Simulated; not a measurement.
# Bands of Te along high-symmetry lines by LDA, PBEsol and PBE

Tellurium (Te) (space group P3₁21, No. 152), with a = 4.454 Å and c = 5.924 Å. The same cell and path were run with LDA, PBEsol and PBE. Each set has its zero at its own valence-band top.

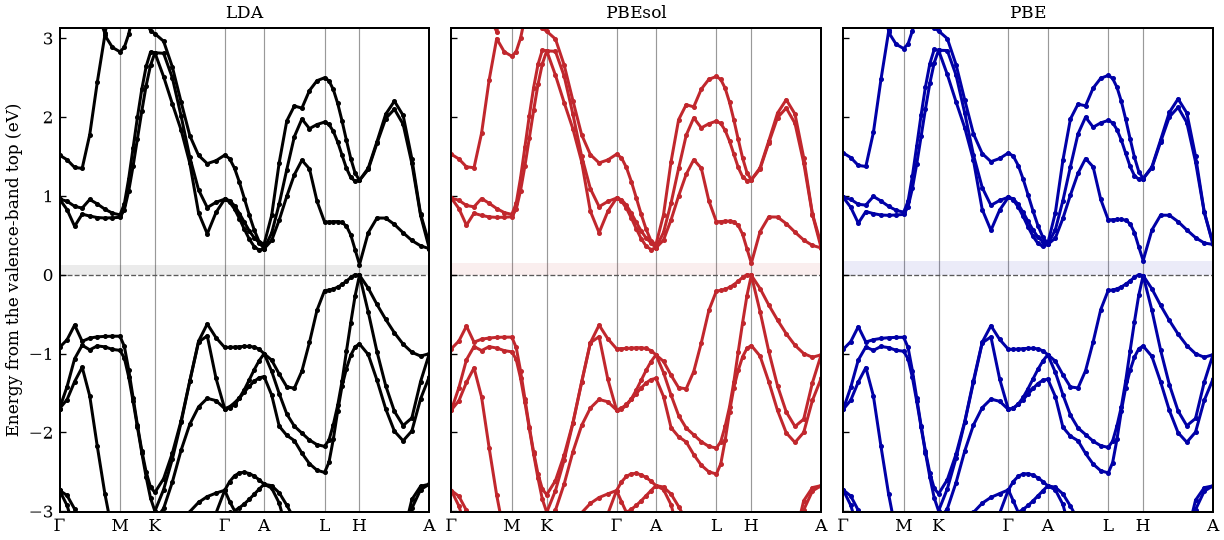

| functional | gap on the path (eV) | smallest vertical gap (eV) | valence top | conduction bottom |
| --- | --- | --- | --- | --- |
| LDA | 0.13 | 0.14 | between H and L (about 12 % of the way from H) | H |
| PBEsol | 0.15 | 0.15 | between H and L (about 12 % of the way from H) | H |
| PBE | 0.18 | 0.19 | between H and L (about 12 % of the way from H) | H |

PBE gives the widest gap on this path, 0.18 eV, and LDA the narrowest, 0.13 eV: 0.05 eV apart. Both band edges stay at the same points. No spin–orbit coupling is included, which for Te changes the bands noticeably.

Unless a measurement is named, the values are calculated.

Wall times of the underlying runs (Te, 3 atoms, k-mesh 9×9×6, cutoff 420 eV), all on 4 threads of Arm Neoverse V1, shared host:

| run | level | dense mesh | wall time |
| --- | --- | --- | --- |
| relaxation of atoms | PBEsol | – | 17 s |
| SCF, dense-mesh levels and bands, from a saved state | PBEsol | 18×18×10 | 28 s |
| SCF | LDA | – | 5 s |
| SCF, dense-mesh levels and bands, from a saved state | LDA | 12×12×8 | 16 s |
| SCF | PBE | – | 5.1 s |
| SCF, dense-mesh levels and bands, from a saved state | PBE | 12×12×8 | 16 s |
